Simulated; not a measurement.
## GePH6Br: geometry relaxation

The run: geometry relaxation of GePH6Br. Method and program: RKS PBE0-D4/def2-TZVP.

The geometry is a transition state displaced along its imaginary mode. The reaction was set up to form Ge1–P7 and Br2–H6 and to break Ge1–Br2 and H6–P7 (atoms counted from 1 in the order of the input); sticks are drawn by distance alone. Figures and captions count atoms from 1; the log counts them from 0 in places.

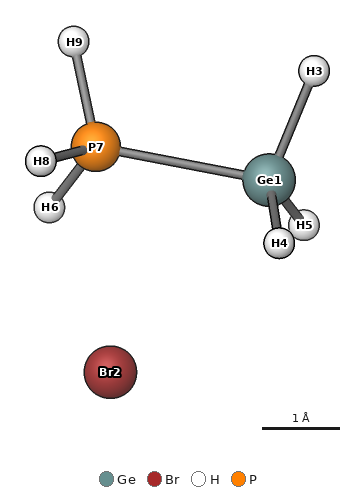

*The structure as given in the input (ball-and-stick view, seen on its broad side; atoms are numbered from 1 in the order of the input). Sticks mark near contacts.*

Bond lengths as drawn: Ge–H 1.52 to 1.56 Å, Ge–P 2.32 Å and H–P 1.39 to 1.44 Å.

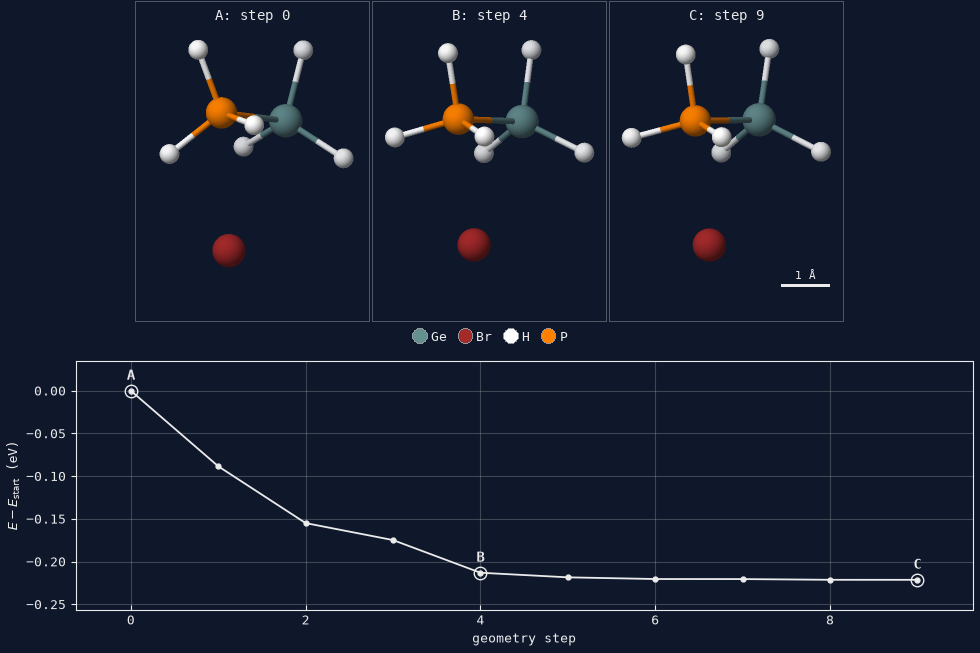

*Frames of the relaxation (ball-and-stick view, seen at a tilt) above the curves, on which the letters mark them (the first geometry is step 0 here and step 1 in the log).*

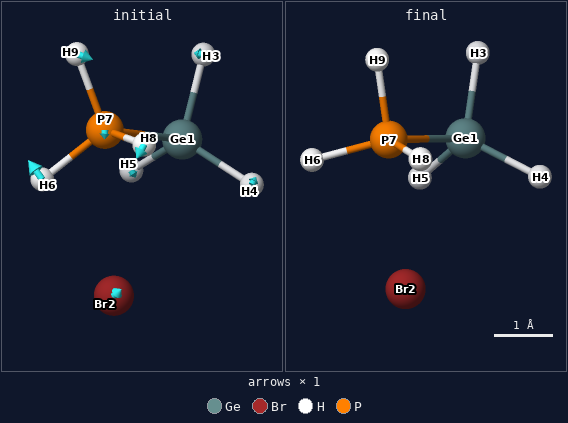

*Before (left) and after (right) the relaxation, at one scale (ball-and-stick view, seen at a tilt). The teal arrows give the displacements, at true length.*

After 9 geometry steps the energy has fallen by 0.221 eV. Largest force component: 0.33 eV/Å at the start, 0.0028 eV/Å at the end. The atom that moves furthest after the best rigid fit is H6 (0.43 Å). By element the largest moves are H 0.43 Å, Br 0.22 Å, P 0.17 Å, Ge 0.03 Å. Among the contacts that change: Ge1–H3 1.557 → 1.546 Å, Ge1–H4 1.516 → 1.522 Å. Among the angles that change: H6–P7–H9 108.1° → 97.4°, Ge1–P7–H9 113.6° → 103.0°, H6–P7–H8 106.9° → 113.2°. (Atoms are counted from 1 in the order of the input.)

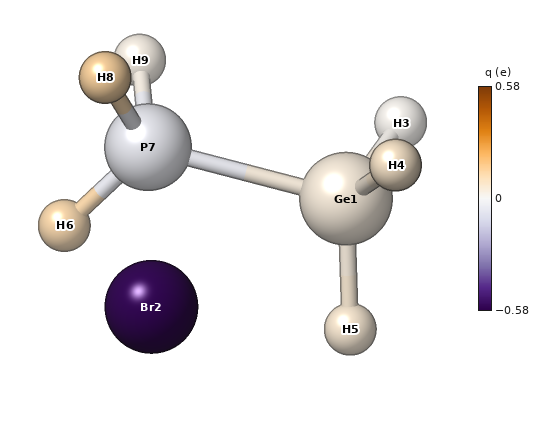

*Mulliken charges, as the colour of each atom (ball-and-stick view, seen at a tilt; atoms are numbered from 1 in the order of the input; Mulliken charges depend strongly on the basis).*

By element: Ge +0.06, Br −0.55, H +0.02 to +0.16 and P −0.06 e.

These pictures come from the run below.

Input file:
```yaml
crystal:
  periodic: [false, false, false]
  atoms:
    - {symbol: Ge, position_ang: [-1.223579, -0.266446, -0.333851]}
    - {symbol: Br, position_ang: [0.612362, 2.424876, -0.729223]}
    - {symbol: H, position_ang: [-1.722306, -1.679042, 0.089380]}
    - {symbol: H, position_ang: [-1.943018, 0.816814, 0.445874]}
    - {symbol: H, position_ang: [-1.128483, -0.155178, -1.842492]}
    - {symbol: H, position_ang: [1.862157, 0.344700, -0.450028]}
    - {symbol: P, position_ang: [0.967593, -0.270308, 0.429700]}
    - {symbol: H, position_ang: [1.105620, 0.367923, 1.660229]}
    - {symbol: H, position_ang: [1.469654, -1.583339, 0.730412]}
basis:
  gaussian: {orbitals: def2-TZVP}
hamiltonian: {xc: pbe0, dispersion: d4}
relax: {f_tol: 0.005, max_steps: 200}
```

Launched with:
```bash
dft run in.yaml --threads 8 --pin off --events-out ev --progress --plain --max-ram 19148MiB
```

Output:
```
Functional definition: PBE0
  name "PBE0"
  cite "Adamo & Barone, J. Chem. Phys. 110, 6158 (1999) doi:10.1063/1.478522"
  cite "Perdew, Burke & Ernzerhof, Phys. Rev. Lett. 77, 3865 (1996) doi:10.1103/PhysRevLett.77.3865"
  parent pbe
  parameter a = 0.25
  parameter kappa = 0.804
  parameter beta = 0.06672455060314922
  exchange = (1 - a)*pbe_x(kappa = kappa, mu = beta*pi^2/3) + a*exact_x
  correlation = pbe_c(beta = beta)
1360 factors; their error is unknown
mean field evaluation 1: about -135930.0418 eV, gradient 2.3e1 eV
mean field evaluation 2: about -135929.1908 eV, gradient 3.1e1 eV
mean field evaluation 4: about -135931.2472 eV, gradient 1.3e0 eV
mean field evaluation 8: about -135931.9634 eV, gradient 4.2e-1 eV
mean field evaluation 16: about -135931.9635 eV, gradient 6.3e-5 eV
mean field -135931.96353425 eV, -4995.4075218894 hartree, gradient 6.3e-5 eV, S^2 0.000000; 0 other end points of the search recorded, 0 dependent functions left out
the calculation of the forces begins
reference -135931.96356498 eV, -4995.4075230187 hartree; 44, 44 occupied and 125, 125 virtual orbitals, 1360 factors
relax step   1: F+E_penalty+E_count = -135932.15568947 eV  Δ(F+E_penalty+E_count) = +0.000e0 eV  max|allowed force component| = 3.251e-1 eV/Å  Δτ_max = 0.0000 Å  (25 SCF iters, accepted)
these checks for a lower state are left out or cut short: starts, cluster_reference, orbital_swaps, neighbouring_geometries, increment
1360 factors; their error is unknown
mean field -135932.04723189 eV, -4995.4105977211 hartree, gradient 1.4e-5 eV, S^2 0.000000; 0 other end points of the search recorded, 0 dependent functions left out
the calculation of the forces begins
reference -135932.04726257 eV, -4995.4105988485 hartree; 44, 44 occupied and 125, 125 virtual orbitals, 1360 factors
relax step   2: F+E_penalty+E_count = -135932.24408171 eV  Δ(F+E_penalty+E_count) = -8.839e-2 eV  max|allowed force component| = 4.346e-1 eV/Å  Δτ_max = 0.1947 Å  (29 SCF iters, accepted)
these checks for a lower state are left out or cut short: starts, cluster_reference, orbital_swaps, neighbouring_geometries, increment
1360 factors; their error is unknown
mean field -135932.11343392 eV, -4995.4130306008 hartree, gradient 1.5e-5 eV, S^2 0.000000; 0 other end points of the search recorded, 0 dependent functions left out
the calculation of the forces begins
reference -135932.11346462 eV, -4995.4130317289 hartree; 44, 44 occupied and 125, 125 virtual orbitals, 1360 factors
relax step   3: F+E_penalty+E_count = -135932.31060300 eV  Δ(F+E_penalty+E_count) = -6.652e-2 eV  max|allowed force component| = 4.062e-1 eV/Å  Δτ_max = 0.1948 Å  (29 SCF iters, accepted)
these checks for a lower state are left out or cut short: starts, cluster_reference, orbital_swaps, neighbouring_geometries, increment
1360 factors; their error is unknown
mean field evaluation 32: about -135931.4210 eV, gradient 2.5e-1 eV
mean field -135932.13291718 eV, -4995.4137465975 hartree, gradient 1.6e-5 eV, S^2 0.000000; 0 other end points of the search recorded, 0 dependent functions left out
the calculation of the forces begins
reference -135932.13294772 eV, -4995.4137477198 hartree; 44, 44 occupied and 125, 125 virtual orbitals, 1360 factors
relax step   4: F+E_penalty+E_count = -135932.33048937 eV  Δ(F+E_penalty+E_count) = -1.989e-2 eV  max|allowed force component| = 2.708e-1 eV/Å  Δτ_max = 0.1995 Å  (28 SCF iters, accepted)
these checks for a lower state are left out or cut short: starts, cluster_reference, orbital_swaps, neighbouring_geometries, increment
1360 factors; their error is unknown
mean field -135932.17110754 eV, -4995.4151500672 hartree, gradient 2.5e-5 eV, S^2 0.000000; 0 other end points of the search recorded, 0 dependent functions left out
the calculation of the forces begins
reference -135932.17113812 eV, -4995.4151511911 hartree; 44, 44 occupied and 125, 125 virtual orbitals, 1360 factors
relax step   5: F+E_penalty+E_count = -135932.36870161 eV  Δ(F+E_penalty+E_count) = -3.821e-2 eV  max|allowed force component| = 1.105e-1 eV/Å  Δτ_max = 0.0688 Å  (29 SCF iters, accepted)
these checks for a lower state are left out or cut short: starts, cluster_reference, orbital_swaps, neighbouring_geometries, increment
1360 factors; their error is unknown
mean field -135932.17721717 eV, -4995.4153745921 hartree, gradient 2.2e-5 eV, S^2 0.000000; 0 other end points of the search recorded, 0 dependent functions left out
the calculation of the forces begins
reference -135932.17724786 eV, -4995.4153757198 hartree; 44, 44 occupied and 125, 125 virtual orbitals, 1360 factors
relax step   6: F+E_penalty+E_count = -135932.37410004 eV  Δ(F+E_penalty+E_count) = -5.398e-3 eV  max|allowed force component| = 8.729e-2 eV/Å  Δτ_max = 0.0582 Å  (29 SCF iters, accepted)
these checks for a lower state are left out or cut short: starts, cluster_reference, orbital_swaps, neighbouring_geometries, increment
1360 factors; their error is unknown
mean field -135932.17857266 eV, -4995.4154244054 hartree, gradient 2.4e-5 eV, S^2 0.000000; 0 other end points of the search recorded, 0 dependent functions left out
the calculation of the forces begins
reference -135932.17860335 eV, -4995.4154255331 hartree; 44, 44 occupied and 125, 125 virtual orbitals, 1360 factors
relax step   7: F+E_penalty+E_count = -135932.37607297 eV  Δ(F+E_penalty+E_count) = -1.973e-3 eV  max|allowed force component| = 4.712e-2 eV/Å  Δτ_max = 0.0273 Å  (29 SCF iters, accepted)
these checks for a lower state are left out or cut short: starts, cluster_reference, orbital_swaps, neighbouring_geometries, increment
1360 factors; their error is unknown
mean field evaluation 64: about -135932.1788 eV, gradient 2.4e-5 eV
mean field -135932.17876702 eV, -4995.4154315479 hartree, gradient 2.4e-5 eV, S^2 0.000000; 0 other end points of the search recorded, 0 dependent functions left out
the calculation of the forces begins
reference -135932.17879770 eV, -4995.4154326755 hartree; 44, 44 occupied and 125, 125 virtual orbitals, 1360 factors
relax step   8: F+E_penalty+E_count = -135932.37613709 eV  Δ(F+E_penalty+E_count) = -6.412e-5 eV  max|allowed force component| = 3.934e-2 eV/Å  Δτ_max = 0.0271 Å  (29 SCF iters, accepted)
these checks for a lower state are left out or cut short: starts, cluster_reference, orbital_swaps, neighbouring_geometries, increment
1360 factors; their error is unknown
mean field -135932.17968506 eV, -4995.4154652855 hartree, gradient 2.4e-5 eV, S^2 0.000000; 0 other end points of the search recorded, 0 dependent functions left out
the calculation of the forces begins
reference -135932.17971575 eV, -4995.4154664132 hartree; 44, 44 occupied and 125, 125 virtual orbitals, 1360 factors
relax step   9: F+E_penalty+E_count = -135932.37698607 eV  Δ(F+E_penalty+E_count) = -8.490e-4 eV  max|allowed force component| = 6.469e-3 eV/Å  Δτ_max = 0.0180 Å  (29 SCF iters, accepted)
these checks for a lower state are left out or cut short: starts, cluster_reference, orbital_swaps, neighbouring_geometries, increment
1360 factors; their error is unknown
mean field -135932.17971312 eV, -4995.4154663164 hartree, gradient 2.3e-5 eV, S^2 0.000000; 0 other end points of the search recorded, 0 dependent functions left out
the calculation of the forces begins
reference -135932.17974381 eV, -4995.4154674442 hartree; 44, 44 occupied and 125, 125 virtual orbitals, 1360 factors
relax step  10: F+E_penalty+E_count = -135932.37701599 eV  Δ(F+E_penalty+E_count) = -2.992e-5 eV  max|allowed force component| = 2.790e-3 eV/Å  Δτ_max = 0.0044 Å  (31 SCF iters, accepted)
1360 factors; their error is unknown
mean field evaluation 96: about -135932.1797 eV, gradient 8.2e-2 eV
mean field -135932.17971312 eV, -4995.4154663164 hartree, gradient 2.3e-5 eV, S^2 0.000000; 1 other end points of the search recorded, 0 dependent functions left out
the calculation of the forces begins
reference -135932.17974381 eV, -4995.4154674442 hartree; 44, 44 occupied and 125, 125 virtual orbitals, 1360 factors
Total energy: -135932.37704668 eV, -4995.4227181912 hartree
Atom 0 at    -1.219784    -0.293224    -0.350259 Å, force    -0.000482     0.002790    -0.000995 eV/Å
Atom 1 at     0.575663     2.370135    -0.511199 Å, force    -0.000296     0.000013    -0.000028 eV/Å
Atom 2 at    -1.620671    -1.756321    -0.051851 Å, force    -0.000526    -0.000426     0.000048 eV/Å
Atom 3 at    -2.032223     0.684002     0.488094 Å, force     0.001097    -0.001292    -0.000174 eV/Å
Atom 4 at    -1.191725    -0.022748    -1.848214 Å, force     0.000666    -0.000989     0.001377 eV/Å
Atom 5 at     2.007274    -0.043262    -0.551561 Å, force    -0.000140     0.000242    -0.000369 eV/Å
Atom 6 at     0.973608    -0.108360     0.383288 Å, force    -0.000046     0.000577    -0.000119 eV/Å
Atom 7 at     1.248461     0.595682     1.556073 Å, force    -0.000251     0.000335     0.000042 eV/Å
Atom 8 at     1.259396    -1.425904     0.885630 Å, force    -0.000022    -0.001250     0.000217 eV/Å
Dipole moment:    -0.072694    -1.098260     0.306691 e Å
```

Trajectory as extended XYZ (Å, eV, eV/Å), 10 frames, from step=1 to step=10:
```
9
Properties=species:S:1:pos:R:3:forces:R:3 step=1 energy=-135932.15569
Ge   -1.2236   -0.2664   -0.3339   -0.0004  -0.1202   0.0752
Br    0.6124    2.4249   -0.7292   -0.2175  -0.1413   0.1871
H    -1.7223   -1.6790    0.0894    0.0293   0.1112  -0.0548
H    -1.9430    0.8168    0.4459   -0.0531   0.0428  -0.0048
H    -1.1285   -0.1552   -1.8425   -0.0247   0.0278  -0.0815
H     1.8622    0.3447   -0.4500    0.1601  -0.2514  -0.0331
P     0.9676   -0.2703    0.4297    0.3251   0.0463  -0.2007
H     1.1056    0.3679    1.6602    0.0083   0.0988   0.0794
H     1.4697   -1.5833    0.7304   -0.2271   0.1861   0.0332
9
Properties=species:S:1:pos:R:3:forces:R:3 step=2 energy=-135932.24408
Ge   -1.1974   -0.2447   -0.3430    0.0051   0.0321   0.0181
Br    0.4687    2.3384   -0.6303   -0.0300   0.1466   0.0926
H    -1.7056   -1.6494    0.0741    0.0084  -0.0604  -0.0141
H    -1.9374    0.8367    0.4253   -0.0464  -0.0508   0.0247
H    -1.1257   -0.1342   -1.8564   -0.0189  -0.0233  -0.0411
H     1.9365    0.2703   -0.4852    0.1120  -0.4346   0.0911
P     1.0034   -0.2574    0.4145   -0.1378   0.2514  -0.1543
H     1.1454    0.4240    1.6259    0.0469  -0.0107  -0.0125
H     1.4121   -1.5837    0.7752    0.0609   0.1497  -0.0044
9
Properties=species:S:1:pos:R:3:forces:R:3 step=3 energy=-135932.31060
Ge   -1.1967   -0.2341   -0.3569   -0.0664   0.0126  -0.0108
Br    0.3872    2.3720   -0.5186    0.1521  -0.0268   0.0232
H    -1.6871   -1.6494    0.0475    0.0363  -0.0868  -0.0047
H    -1.9694    0.8186    0.4227   -0.0076  -0.0806   0.0091
H    -1.1458   -0.1305   -1.8745    0.0053   0.0221  -0.0017
H     2.0405    0.1087   -0.5169   -0.3137  -0.2861   0.2692
P     1.0100   -0.2310    0.3900    0.0999   0.4062  -0.1030
H     1.1966    0.4948    1.5734    0.0201  -0.0765  -0.0952
H     1.3646   -1.5491    0.8333    0.0740   0.1159  -0.0861
9
Properties=species:S:1:pos:R:3:forces:R:3 step=4 energy=-135932.33049
Ge   -1.2295   -0.2375   -0.3837    0.1961  -0.2708   0.2026
Br    0.5251    2.3636   -0.5205   -0.0409   0.0308  -0.0012
H    -1.5198   -1.7288   -0.0267   -0.2283   0.1652  -0.1181
H    -2.0228    0.7324    0.4821   -0.0436  -0.0764  -0.0556
H    -1.2257   -0.0233   -1.8974    0.0475  -0.0008   0.1633
H     1.9553   -0.0380   -0.5330    0.1889   0.0125  -0.1197
P     0.9560   -0.1659    0.4188    0.0683  -0.0315  -0.2549
H     1.2538    0.5707    1.5539   -0.0062   0.1336   0.1883
H     1.3074   -1.4733    0.9065   -0.1818   0.0372  -0.0045
9
Properties=species:S:1:pos:R:3:forces:R:3 step=5 energy=-135932.36870
Ge   -1.2204   -0.2585   -0.3612    0.0918  -0.1105   0.0638
Br    0.5171    2.3633   -0.5272    0.0369  -0.0030   0.0140
H    -1.5862   -1.7285   -0.0447   -0.0893  -0.0236  -0.0246
H    -2.0369    0.7029    0.4872   -0.0062   0.0103   0.0088
H    -1.1929   -0.0148   -1.8619    0.0062   0.0056  -0.0070
H     2.0069   -0.0490   -0.5424   -0.0493   0.0183   0.0297
P     0.9742   -0.1441    0.3943    0.0945   0.0986   0.0036
H     1.2528    0.5821    1.5556   -0.0213  -0.0081  -0.0625
H     1.2855   -1.4535    0.9003   -0.0634   0.0125  -0.0259
9
Properties=species:S:1:pos:R:3:forces:R:3 step=6 energy=-135932.37410
Ge   -1.2164   -0.2922   -0.3484   -0.0521   0.0385  -0.0356
Br    0.5591    2.3842   -0.5213    0.0123  -0.0855   0.0306
H    -1.6371   -1.7540   -0.0568    0.0419   0.0226   0.0095
H    -2.0268    0.6847    0.4964    0.0293  -0.0204  -0.0338
H    -1.1811   -0.0277   -1.8495   -0.0041   0.0055   0.0462
H     2.0121   -0.0326   -0.5427    0.0027  -0.0300  -0.0256
P     0.9782   -0.1221    0.3882   -0.0767   0.0873  -0.0510
H     1.2572    0.5994    1.5479   -0.0135  -0.0118   0.0356
H     1.2549   -1.4398    0.8862    0.0602  -0.0062   0.0241
9
Properties=species:S:1:pos:R:3:forces:R:3 step=7 energy=-135932.37607
Ge   -1.2193   -0.2890   -0.3510   -0.0100  -0.0364  -0.0007
Br    0.5647    2.3609   -0.5084    0.0028   0.0468  -0.0285
H    -1.6275   -1.7538   -0.0616    0.0130   0.0137   0.0016
H    -2.0333    0.6805    0.4956    0.0112   0.0013  -0.0119
H    -1.1866   -0.0177   -1.8489   -0.0062   0.0072   0.0090
H     2.0112   -0.0464   -0.5497   -0.0385  -0.0198   0.0129
P     0.9750   -0.1148    0.3845    0.0232   0.0471  -0.0094
H     1.2548    0.6080    1.5447   -0.0093  -0.0410   0.0199
H     1.2609   -1.4276    0.8947    0.0138  -0.0189   0.0071
9
Properties=species:S:1:pos:R:3:forces:R:3 step=8 energy=-135932.37614
Ge   -1.2172   -0.2931   -0.3513   -0.0041   0.0001   0.0108
Br    0.5755    2.3705   -0.5133    0.0005  -0.0124   0.0090
H    -1.6201   -1.7552   -0.0543   -0.0067  -0.0098  -0.0024
H    -2.0251    0.6843    0.4897   -0.0153   0.0049   0.0057
H    -1.1886   -0.0184   -1.8481    0.0035  -0.0049  -0.0028
H     1.9940   -0.0498   -0.5616    0.0328   0.0290   0.0180
P     0.9730   -0.1093    0.3867   -0.0084  -0.0393  -0.0265
H     1.2375    0.5951    1.5610    0.0288   0.0254  -0.0062
H     1.2711   -1.4241    0.8912   -0.0311   0.0070  -0.0056
9
Properties=species:S:1:pos:R:3:forces:R:3 step=9 energy=-135932.37699
Ge   -1.2199   -0.2934   -0.3504    0.0034  -0.0048   0.0031
Br    0.5775    2.3712   -0.5114    0.0007  -0.0022   0.0012
H    -1.6181   -1.7574   -0.0513   -0.0014   0.0054  -0.0020
H    -2.0325    0.6828    0.4888   -0.0026   0.0020   0.0000
H    -1.1923   -0.0230   -1.8481   -0.0012   0.0008  -0.0023
H     2.0079   -0.0444   -0.5513    0.0009   0.0032  -0.0012
P     0.9733   -0.1063    0.3827   -0.0064  -0.0045  -0.0011
H     1.2489    0.5953    1.5567    0.0001   0.0030  -0.0009
H     1.2553   -1.4248    0.8844    0.0065  -0.0029   0.0032
9
Properties=species:S:1:pos:R:3:forces:R:3 step=10 energy=-135932.37702
Ge   -1.2198   -0.2932   -0.3503   -0.0005   0.0028  -0.0010
Br    0.5757    2.3701   -0.5112   -0.0003   0.0000   0.0000
H    -1.6207   -1.7563   -0.0519   -0.0005  -0.0004   0.0000
H    -2.0322    0.6840    0.4881    0.0011  -0.0013  -0.0002
H    -1.1917   -0.0227   -1.8482    0.0007  -0.0010   0.0014
H     2.0073   -0.0433   -0.5516   -0.0001   0.0002  -0.0004
P     0.9736   -0.1084    0.3833    0.0000   0.0006  -0.0001
H     1.2485    0.5957    1.5561   -0.0003   0.0003   0.0000
H     1.2594   -1.4259    0.8856    0.0000  -0.0013   0.0002
```

Key numbers:

```json
{"quantity": "outcome", "value": "converged"}
{"quantity": "total energy", "value": "−135932.3770 eV"}
{"quantity": "mean-field energy", "value": "−135932.1797 eV"}
{"quantity": "dispersion energy", "value": "−0.1973 eV"}
{"quantity": "SCF solution under orbital rotations", "value": "stable"}
{"quantity": "largest force (length of the vector) at the end", "value": "0.003 eV/Å"}
{"quantity": "dipole moment", "value": "5.49 D"}
{"quantity": "hardware", "value": "8 threads of Intel Xeon, 31 GiB of memory available, shared host"}
{"quantity": "wall time", "value": "12 s (CPU time 77 s)"}
{"quantity": "peak memory", "value": "0.55 GiB"}
```
